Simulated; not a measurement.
# Photoemission and inverse photoemission of Se

Selenium (Se) in the trigonal space group P3₁21; a = 4.366 Å and c = 4.954 Å. Calculated with the PBE functional (a plane-wave cutoff of 420 eV and 6 × 6 × 6 k-points); the density of states was taken on 12 × 12 × 10 k-points. Each shell's density of states is weighted with its atomic cross section and broadened (Gaussian of 0.1 eV, Lorentzian of 0.1 eV growing by 0.03 eV per eV of depth). The inverse spectrum is the broadened density of empty states without matrix elements.

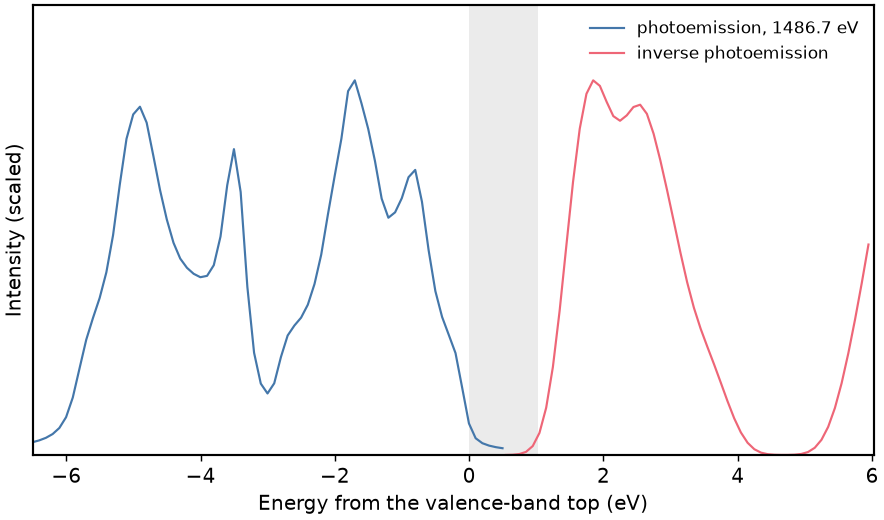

The levels leave a gap of 1.0 eV (shaded). Read at a tenth of each curve's maximum in the plot, the two spectra stand 1.1 eV apart: the inverse spectrum sets in 0.1 eV above the lowest empty state, since few states lie there. By the density of states the highest filled states are almost purely Se 4p (95 %); the lowest empty ones are mainly Se 4p (89 %).

PBE as a rule gives too small a gap.

The run (SCF, bands and DOS, PBE, Se, 3 atoms, k-mesh 6×6×6, cutoff 420 eV, dense mesh 12×12×10) took 30 s on 2 threads of Arm Neoverse V1, shared host.
